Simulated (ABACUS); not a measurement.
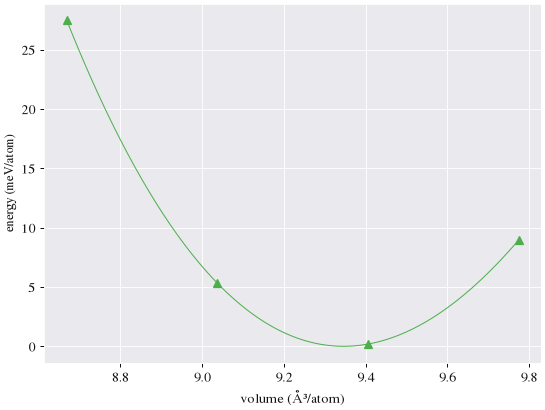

The plot gives the computed energy against volume.

Calculation (ABACUS 3.10.1): DFT in plane waves or numerical atomic orbitals with pseudopotentials, no spin polarisation; energies at scaled volumes of the given cell, shape and fractions fixed, counted from the fit's minimum, third-order Birch-Murnaghan fit. Level: SOGGA.

For which of these solids was it computed?
A. Pb, Fm-3m (No. 225)
B. MgO, Fm-3m (No. 225)
C. Ge, I4_1/amd (No. 141)

B, MgO: energy from 0.18 meV/atom to 27.51 meV/atom, V0 9.346 Å³/atom, B0 158 GPa. The others give: Pb, energy from 0.07 meV/atom to 23.96 meV/atom, V0 29.83 Å³/atom, B0 49.8 GPa; Ge, energy from 0.14 meV/atom to 31.03 meV/atom, V0 18.05 Å³/atom, B0 83.8 GPa.

For Ge, limits of the calculation: shape and atomic fractions are frozen while scaling, which makes layered, chain and framework solids too stiff.

For Pb, limits of the calculation: spin-orbit coupling left out, heavy elements.

Timing: 14 of the runs behind this (SOGGA equation of state) took 3.6 to 67 s of wall time each (median 4.2 s), on 4 MPI ranks of various Intel Xeon processors. Launch command of the longest: `OMP_NUM_THREADS=1 mpirun -np 4 abacus > log`. The hosts were shared, so the times are rough.
